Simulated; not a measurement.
# Vibrational spectrum of crystalline NaCl

NaCl in the cubic space group Fm3̄m; a = 5.464 Å. Frequencies computed with LDA from displaced atoms in supercells that cover a 6 × 6 × 6 mesh of wavevectors (a plane-wave cutoff of 420 eV and 6 × 6 × 6 k-points for the unit cell), at the computed lattice constants. The density of states beside it is slightly smoothed.

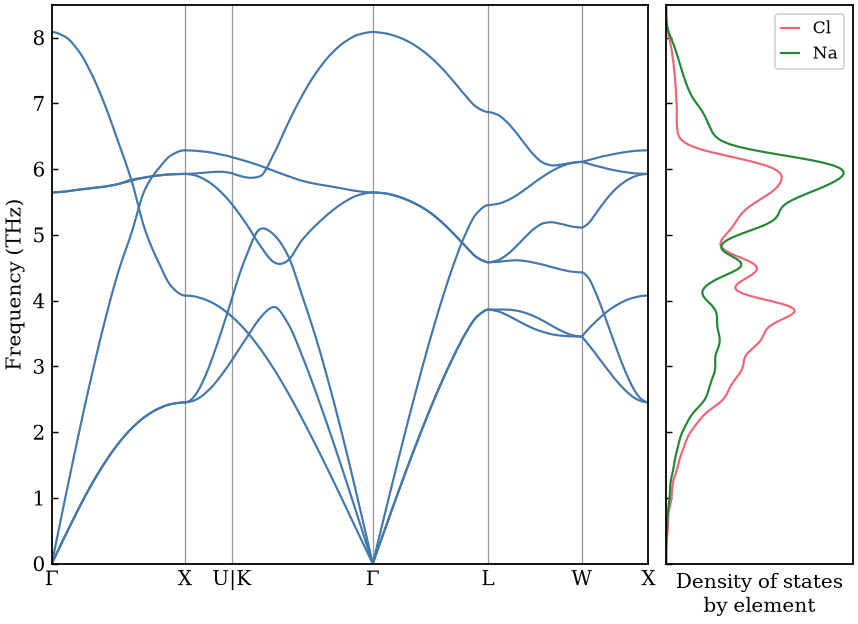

With two atoms in the primitive cell there are six branches, three of them acoustic. On the lines shown the spectrum ends at 8.09 THz, at Γ. The slopes of the acoustic branches next to Γ give speeds of sound towards X of 2.3 km/s for the two transverse waves and 5.4 km/s for the longitudinal one. Along Γ–X, for example, the two lowest branches coincide: they are the transverse acoustic pair, which reaches 2.45 THz at X. With these modes the heat capacity at 300 K is 95 % of the Dulong–Petit value. The zero-point energy comes to 28.9 meV per atom. The LO–TO splitting is included. It puts the highest mode at Γ, approached from X, at 8.09 THz; without it all modes there would lie at 5.65 THz or below.

The run (finite-displacement phonons and thermal conductivity, LDA, NaCl, 2 atoms in the unit cell, k-mesh 6×6×6, cutoff 420 eV, q-mesh 6×6×6, third-order supercell 3×3×3, dense mesh 19×19×19) took 16 min on 8 threads of Arm Neoverse V2, shared host.
